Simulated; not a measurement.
# LaNbO4 (I4_1/a): the host for defect calculations, part 3 of 4

Aim: the runs on the perfect crystal LaNbO4 (I4_1/a) that a defect calculation needs first.

Plane-wave PAW DFT, LDA; relaxation of the host's cell and atoms (the session's first sound run).

So far. Step 3 (Dielectric tensors of the host): The principal values of the electronic dielectric tensor are 4.71, 4.92 and 4.92. The principal values of the static dielectric tensor are 14.73, 22.11 and 22.11.

### 6. Defect free supercell relaxed from its symmetric sites

This cell, the one that will hold the defects, is built from the relaxed host. Its coarser k-points can move the atoms a little, so it is relaxed from the symmetric sites, as the reference for the test of stability.

This step: plane-wave PAW DFT, LDA; relaxation of the defect-free supercell from its symmetric sites.

pristine.symmetric/input.yaml

```yaml
crystal:
  lattice:
    - [5.3268257964, 5.3268257964, 0.0]
    - [-5.3268257964, 5.3268257964, 0.0]
    - [0.0, 0.0, 11.3148860869]
  atoms:
    - { symbol: La, position: [0.0, 0.0, 0.0] }
    - { symbol: La, position: [0.0, 0.5, 0.5] }
    - { symbol: La, position: [0.5, 0.0, 0.5] }
    - { symbol: La, position: [0.5, 0.5, 0.0] }
    - { symbol: La, position: [0.25, 0.25, 0.25] }
    - { symbol: La, position: [0.25, 0.75, 0.75] }
    - { symbol: La, position: [0.75, 0.25, 0.75] }
    - { symbol: La, position: [0.75, 0.75, 0.25] }
    - { symbol: Nb, position: [0.0, 0.0, 0.5] }
    - { symbol: Nb, position: [0.0, 0.5, 0.0] }
    - { symbol: Nb, position: [0.5, 0.0, 0.0] }
    - { symbol: Nb, position: [0.5, 0.5, 0.5] }
    - { symbol: Nb, position: [0.25, 0.25, 0.75] }
    - { symbol: Nb, position: [0.25, 0.75, 0.25] }
    - { symbol: Nb, position: [0.75, 0.25, 0.25] }
    - { symbol: Nb, position: [0.75, 0.75, 0.75] }
    - { symbol: O, position: [0.2047196796, 0.0356139733, 0.4112414399] }
    - { symbol: O, position: [0.2047196796, 0.5356139733, 0.9112414399] }
    - { symbol: O, position: [0.7047196796, 0.0356139733, 0.9112414399] }
    - { symbol: O, position: [0.7047196796, 0.5356139733, 0.4112414399] }
    - { symbol: O, position: [0.2143860267, 0.4547196796, 0.6612414399] }
    - { symbol: O, position: [0.2143860267, 0.9547196796, 0.1612414399] }
    - { symbol: O, position: [0.7143860267, 0.4547196796, 0.1612414399] }
    - { symbol: O, position: [0.7143860267, 0.9547196796, 0.6612414399] }
    - { symbol: O, position: [0.2856139733, 0.0452803204, 0.6612414399] }
    - { symbol: O, position: [0.2856139733, 0.5452803204, 0.1612414399] }
    - { symbol: O, position: [0.7856139733, 0.0452803204, 0.1612414399] }
    - { symbol: O, position: [0.7856139733, 0.5452803204, 0.6612414399] }
    - { symbol: O, position: [0.2952803204, 0.4643860267, 0.4112414399] }
    - { symbol: O, position: [0.2952803204, 0.9643860267, 0.9112414399] }
    - { symbol: O, position: [0.7952803204, 0.4643860267, 0.9112414399] }
    - { symbol: O, position: [0.7952803204, 0.9643860267, 0.4112414399] }
    - { symbol: O, position: [0.4547196796, 0.2856139733, 0.8387585601] }
    - { symbol: O, position: [0.4547196796, 0.7856139733, 0.3387585601] }
    - { symbol: O, position: [0.9547196796, 0.2856139733, 0.3387585601] }
    - { symbol: O, position: [0.9547196796, 0.7856139733, 0.8387585601] }
    - { symbol: O, position: [0.4643860267, 0.2047196796, 0.0887585601] }
    - { symbol: O, position: [0.4643860267, 0.7047196796, 0.5887585601] }
    - { symbol: O, position: [0.9643860267, 0.2047196796, 0.5887585601] }
    - { symbol: O, position: [0.9643860267, 0.7047196796, 0.0887585601] }
    - { symbol: O, position: [0.0356139733, 0.2952803204, 0.0887585601] }
    - { symbol: O, position: [0.0356139733, 0.7952803204, 0.5887585601] }
    - { symbol: O, position: [0.5356139733, 0.2952803204, 0.5887585601] }
    - { symbol: O, position: [0.5356139733, 0.7952803204, 0.0887585601] }
    - { symbol: O, position: [0.0452803204, 0.2143860267, 0.8387585601] }
    - { symbol: O, position: [0.0452803204, 0.7143860267, 0.3387585601] }
    - { symbol: O, position: [0.5452803204, 0.2143860267, 0.3387585601] }
    - { symbol: O, position: [0.5452803204, 0.7143860267, 0.8387585601] }
basis:
  ecutwfc: 700
  xc_grid: 2
hamiltonian:
  xc: lda
kpoints:
  mp_grid: { grid: [1, 1, 1] }
scf:
  occupations: { method: fermi_dirac, width: 0.01 }
  max_iter: 80
output:
  forces: true
relax:
  f_tol: 0.01
  max_steps: 60
  escape_saddle: false
checkpoint:
  write: "../pristine.symmetric.run"
  compress: false
  write_wavefunctions: false
  write_every: 100000
```

Launch:

```console
$ dft run input.yaml --threads 4 --pin off --max-ram 7536MiB --backend cpu --events-out ev --progress --plain --runs-dir out
```

Numbers of over 12 decimals in the logs are rounded to 6 here.

Output:

```text
[...]
Crystal: 48 atoms, lattice volume = 642.121 Å³
Basis set: ecut = 700 eV, 27045 PW (Γ), exchange–correlation on 144×144×200 points (8 copies of the dense FFT grid, shifted against one another)
Bands: 240, of which v1, the nominal top of the filled ones, is band 192 counted from 1 (191 counted from 0)
Symmetry: 32 space group operations
[...]
k-points: 1
[...]
SCF iter   1: F=—  HF=-101990.549929 eV  |F-HF|=—  |Δ(HF+E_count)|=         —  Δρ=1.64e-2  dr2=1.55e0  ethr=1.77e-3  ⟨swp⟩=8.0  Hψ=1002  notcnv=0  defer=1
[...]
SCF iter   7: F=-101990.190612 eV  HF=-101990.190612 eV  |F-HF|=4.30e-8  |Δ(HF+E_count)|=   5.57e-7  Δρ=4.13e-6  dr2=1.23e-7  ethr=6.51e-10  ⟨swp⟩=3.0  Hψ=620  notcnv=0
SCF 1 converged in 7 iterations: F = -101990.190612 eV  dr2 = 1.23e-7
[...]
relax step   1: F+E_penalty+E_count = -101990.19061238 eV  Δ(F+E_penalty+E_count) = +0.000e0 eV  max|allowed force component| = 9.795e-2 eV/Å  Δτ_max = 0.0000 Å  (7 SCF iters, dr2 threshold 2.50e-6 eV, accepted)
[...]
relax step   2: F+E_penalty+E_count = -101990.23680055 eV  Δ(F+E_penalty+E_count) = -4.619e-2 eV  max|allowed force component| = 1.047e-1 eV/Å  Δτ_max = 0.0341 Å  (6 SCF iters, dr2 threshold 6.00e-7 eV, accepted)
relax step   3: F+E_penalty+E_count = -101990.24124864 eV  Δ(F+E_penalty+E_count) = -4.448e-3 eV  max|allowed force component| = 6.854e-2 eV/Å  Δτ_max = 0.0061 Å  (6 SCF iters, dr2 threshold 6.85e-7 eV, accepted)
relax step   4: F+E_penalty+E_count = -101990.24507633 eV  Δ(F+E_penalty+E_count) = -3.828e-3 eV  max|allowed force component| = 5.857e-3 eV/Å  Δτ_max = 0.0031 Å  (5 SCF iters, dr2 threshold 2.02e-6 eV, accepted)
[...]
SCF iter   3: F=-101990.245076 eV  HF=-101990.245076 eV  |F-HF|=6.25e-8  |Δ(HF+E_count)|=   3.13e-9  Δρ=3.33e-6  dr2=7.22e-8  ethr=2.60e-11  ⟨swp⟩=4.0  Hψ=724  notcnv=0
SCF 5 converged in 3 iterations: F = -101990.245076 eV  dr2 = 7.22e-8
relax step   5: F+E_penalty+E_count = -101990.24507634 eV  Δ(F+E_penalty+E_count) = -1.397e-9 eV  max|allowed force component| = 5.811e-3 eV/Å  Δτ_max = 0.0000 Å  (3 SCF iters, accepted)
SCF converged after 3 iterations
Free energy (F): -101990.245076 eV
[...]
Internal energy: -101990.245076 eV  (E = F + TS)
E sigma→0 (E₀):  -101990.245076 eV
Fermi energy:    11.084643 eV
[...]
--- Forces (eV/Å), atoms counted from 1 ---
  atom   1  La     0.00000000     0.00000000     0.00000000
  atom   2  La     0.00000000     0.00000000     0.00000000
  atom   3  La     0.00000000     0.00000000    -0.00000000
  atom   4  La     0.00000000     0.00000000     0.00000000
  atom   5  La     0.00000000     0.00000000     0.00000000
  atom   6  La     0.00000000     0.00000000     0.00000000
  atom   7  La     0.00000000     0.00000000     0.00000000
  atom   8  La     0.00000000     0.00000000    -0.00000000
  atom   9  Nb    -0.00000000     0.00000000    -0.00000000
  atom  10  Nb     0.00000000     0.00000000    -0.00000000
  atom  11  Nb    -0.00000000     0.00000000     0.00000000
  atom  12  Nb    -0.00000000     0.00000000     0.00000000
  atom  13  Nb    -0.00000000    -0.00000000     0.00000000
  atom  14  Nb    -0.00000000     0.00000000    -0.00000000
  atom  15  Nb    -0.00000000     0.00000000    -0.00000000
  atom  16  Nb    -0.00000000     0.00000000     0.00000000
  atom  17  O      0.00581066     0.00236101     0.00397864
  atom  18  O      0.00581066     0.00236101     0.00397864
  atom  19  O      0.00581066     0.00236101     0.00397864
  atom  20  O      0.00581066     0.00236101     0.00397864
  atom  21  O     -0.00236101     0.00581066     0.00397864
  atom  22  O     -0.00236101     0.00581066     0.00397864
  atom  23  O     -0.00236101     0.00581066     0.00397864
  atom  24  O     -0.00236101     0.00581066     0.00397864
  atom  25  O      0.00236101    -0.00581066     0.00397864
  atom  26  O      0.00236101    -0.00581066     0.00397864
  atom  27  O      0.00236101    -0.00581066     0.00397864
  atom  28  O      0.00236101    -0.00581066     0.00397864
  atom  29  O     -0.00581066    -0.00236101     0.00397864
  atom  30  O     -0.00581066    -0.00236101     0.00397864
  atom  31  O     -0.00581066    -0.00236101     0.00397864
  atom  32  O     -0.00581066    -0.00236101     0.00397864
  atom  33  O      0.00581066     0.00236101    -0.00397864
  atom  34  O      0.00581066     0.00236101    -0.00397864
  atom  35  O      0.00581066     0.00236101    -0.00397864
  atom  36  O      0.00581066     0.00236101    -0.00397864
  atom  37  O     -0.00236101     0.00581066    -0.00397864
  atom  38  O     -0.00236101     0.00581066    -0.00397864
  atom  39  O     -0.00236101     0.00581066    -0.00397864
  atom  40  O     -0.00236101     0.00581066    -0.00397864
  atom  41  O      0.00236101    -0.00581066    -0.00397864
  atom  42  O      0.00236101    -0.00581066    -0.00397864
  atom  43  O      0.00236101    -0.00581066    -0.00397864
  atom  44  O      0.00236101    -0.00581066    -0.00397864
  atom  45  O     -0.00581066    -0.00236101    -0.00397864
  atom  46  O     -0.00581066    -0.00236101    -0.00397864
  atom  47  O     -0.00581066    -0.00236101    -0.00397864
  atom  48  O     -0.00581066    -0.00236101    -0.00397864
  max |Σ_I F_I| component: 5.20e-18 eV/Å
--- Relaxed structure (5 steps of the walk, 5 accepted, 0 SCFs on fresh bases) ---
  F+E_penalty+E_count = -101990.24507634 eV   max|allowed force component| = 5.811e-3 eV/Å
  atoms:
    - { symbol: La, position: [-1.664332916722489e-19, -1.588006821178529e-19, 0] }
    - { symbol: La, position: [0.0, 0.5, 0.5] }
    - { symbol: La, position: [0.5, 0.0, 0.5] }
    - { symbol: La, position: [0.5, 0.5, 0] }
    - { symbol: La, position: [0.25, 0.25, 0.25] }
    - { symbol: La, position: [0.25, 0.75, 0.750000] }
    - { symbol: La, position: [0.75, 0.25, 0.750000] }
    - { symbol: La, position: [0.75, 0.75, 0.25] }
    - { symbol: Nb, position: [-1.6643329167224892e-19, -1.5880068211785278e-19, 0.5] }
    - { symbol: Nb, position: [0.0, 0.5, 0] }
    - { symbol: Nb, position: [0.5, 0.0, 0] }
    - { symbol: Nb, position: [0.5, 0.5, 0.5] }
    - { symbol: Nb, position: [0.25, 0.25, 0.750000] }
    - { symbol: Nb, position: [0.25, 0.75, 0.25] }
    - { symbol: Nb, position: [0.75, 0.25, 0.25] }
    - { symbol: Nb, position: [0.75, 0.75, 0.750000] }
    - { symbol: O, position: [0.204814, 0.039122, 0.412842] }
    - { symbol: O, position: [0.204814, 0.539122, 0.912842] }
    - { symbol: O, position: [0.704814, 0.039122, 0.912842] }
    - { symbol: O, position: [0.704814, 0.539122, 0.412842] }
    - { symbol: O, position: [0.210878, 0.454814, 0.662842] }
    - { symbol: O, position: [0.210878, 0.954814, 0.162842] }
    - { symbol: O, position: [0.710878, 0.454814, 0.162842] }
    - { symbol: O, position: [0.710878, 0.954814, 0.662842] }
    - { symbol: O, position: [0.289122, 0.045186, 0.662842] }
    - { symbol: O, position: [0.289122, 0.545186, 0.162842] }
    - { symbol: O, position: [0.789122, 0.045186, 0.162842] }
    - { symbol: O, position: [0.789122, 0.545186, 0.662842] }
    - { symbol: O, position: [0.295186, 0.460878, 0.412842] }
    - { symbol: O, position: [0.295186, 0.960878, 0.912842] }
    - { symbol: O, position: [0.795186, 0.460878, 0.912842] }
    - { symbol: O, position: [0.795186, 0.960878, 0.412842] }
    - { symbol: O, position: [0.454814, 0.289122, 0.837158] }
    - { symbol: O, position: [0.454814, 0.789122, 0.337158] }
    - { symbol: O, position: [0.954814, 0.289122, 0.337158] }
    - { symbol: O, position: [0.954814, 0.789122, 0.837158] }
    - { symbol: O, position: [0.460878, 0.204814, 0.087158] }
    - { symbol: O, position: [0.460878, 0.704814, 0.587158] }
    - { symbol: O, position: [0.960878, 0.204814, 0.587158] }
    - { symbol: O, position: [0.960878, 0.704814, 0.087158] }
    - { symbol: O, position: [0.039122, 0.295186, 0.087158] }
    - { symbol: O, position: [0.039122, 0.795186, 0.587158] }
    - { symbol: O, position: [0.539122, 0.295186, 0.587158] }
    - { symbol: O, position: [0.539122, 0.795186, 0.087158] }
    - { symbol: O, position: [0.045186, 0.210878, 0.837158] }
    - { symbol: O, position: [0.045186, 0.710878, 0.337158] }
    - { symbol: O, position: [0.545186, 0.210878, 0.337158] }
    - { symbol: O, position: [0.545186, 0.710878, 0.837158] }
```

Elapsed: 24 s, on 4 threads of Intel Xeon Platinum 8259CL at 2.50GHz (Skylake/Cascade Lake), shared host; peak memory 1.5 GiB.

Step by step:

| step | energy less that of the first step (eV) | largest force component (eV/Å) |
| --- | --- | --- |
| 1 | 0.0000 | 0.0979 |
| 2 | -0.0462 | 0.1047 |
| 3 | -0.0506 | 0.0685 |
| 4 | -0.0545 | 0.0059 |
| 5 | -0.0545 | 0.0058 |

Forces are held to the 32 operations that the run works with; a distortion that breaks them can't arise in this run.

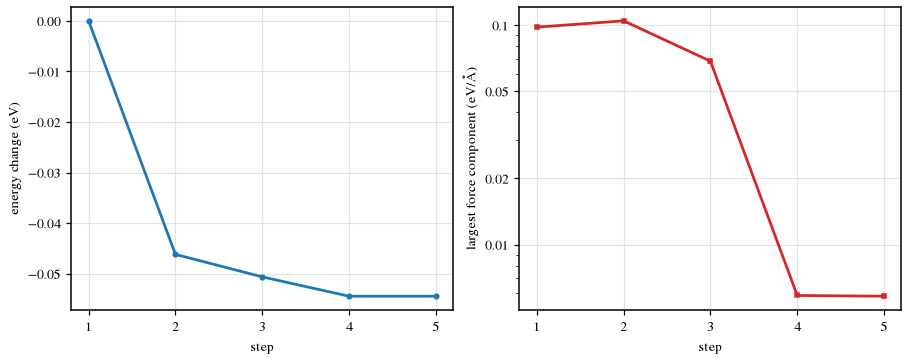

Energy and largest force along the relaxation.

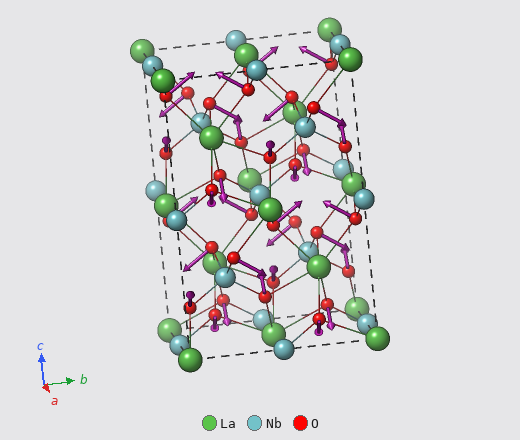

Displacements in the relaxation, exaggerated; the longest in the cell stands for 0.03 Å. Some periodic images of atoms are drawn too.

The atoms that moved most (Å):

| atom | dx | dy | dz | length |
| --- | --- | --- | --- | --- |
| O36 | -0.018 | 0.019 | -0.018 | 0.032 |
| O32 | 0.018 | -0.019 | 0.018 | 0.032 |
| O48 | 0.018 | -0.019 | -0.018 | 0.032 |
| O29 | 0.018 | -0.019 | 0.018 | 0.032 |
| O46 | 0.018 | -0.019 | -0.018 | 0.032 |
| O17 | -0.018 | 0.019 | 0.018 | 0.032 |
| O21 | -0.019 | -0.018 | 0.018 | 0.032 |
| O40 | -0.019 | -0.018 | -0.018 | 0.032 |

The relaxation ends 1.1 meV an atom lower, with a largest force component of 0.0058 eV/Å.

(Continued in part 4 of 4.)

[Logs are printed without paths, hosts, clocks, repeated set-up lines and the standing remarks that a program may print on its own settings, such as how far it seeks lower states.]

[Hosts, paths, dates, database ids (printed as entryN), source tags and the programs' standing remarks are cut or masked in the printed files.]

[Runs of the host that timed out are not shown.]

[For some hosts the program warned that the k-mesh of the response run may be too coarse for force constants and the static dielectric constant; such warnings are not always shown.]
